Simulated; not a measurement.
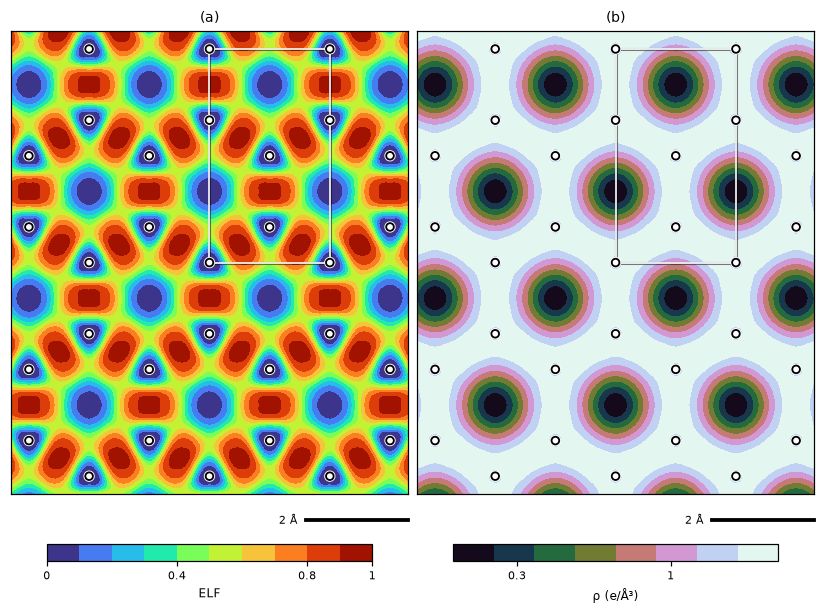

The picture shows: C. (a) electron localisation function; (b) valence pseudo-density on the (001) plane of the standardised cell. Circles mark the nuclei in the plane (C).

Space group Cmme; a point of a scan over the structure, not its minimum; a structure from a database of computed crystals, not necessarily the ambient phase; changed on purpose from its base cell (normal strain along x -0.0467, normal strain along y -0.0233); not relaxed (largest force 0.5 eV/Å); computed pressure about 27 GPa in this cell; PAW files of the earlier set (soft_1).

Method: DFT PBE, scalar-relativistic, plane waves, PAW.

In a PAW calculation such maps are meaningful between the atoms, not at the nuclei.

```cif
data_structure
_symmetry_space_group_name_H-M 'P 1'
_symmetry_Int_Tables_number 1
_cell_length_a 2.3514
_cell_length_b 4.1725
_cell_length_c 8.7070
_cell_angle_alpha 90.000
_cell_angle_beta 90.000
_cell_angle_gamma 90.000
_cell_volume 85.43
loop_
_atom_site_label
_atom_site_type_symbol
_atom_site_fract_x
_atom_site_fract_y
_atom_site_fract_z
_atom_site_occupancy
C1 C 0.00000 0.66667 0.50030 1
C2 C 0.50000 0.16667 0.50030 1
C3 C 0.00000 0.16667 0.99970 1
C4 C 0.50000 0.66667 0.99970 1
C5 C 0.00000 0.83333 0.99970 1
C6 C 0.50000 0.33333 0.99970 1
C7 C 0.00000 0.33333 0.50030 1
C8 C 0.50000 0.83333 0.50030 1
```

> Describe what can be read from this map.

Atoms in the plane: C. C–C (1.37 Å): ρ at the midpoint is about 2.3 e/Å³; the ELF peaks at about 0.95 between the atoms: localised, covalent bonding. Between the atoms the lowest density in this plane is 0.18 e/Å³.

Run time: the PBE single point behind this (4 atoms in its input) took 14 s of wall time on 2 threads of Arm Neoverse V1, with a peak memory of 0.48 GiB. Command: `dft run input.yaml --threads 2 --pin off --max-ram 4096MiB --backend cpu --events-out ev --progress --plain --runs-dir out`. The host was shared, and the program was a development build.
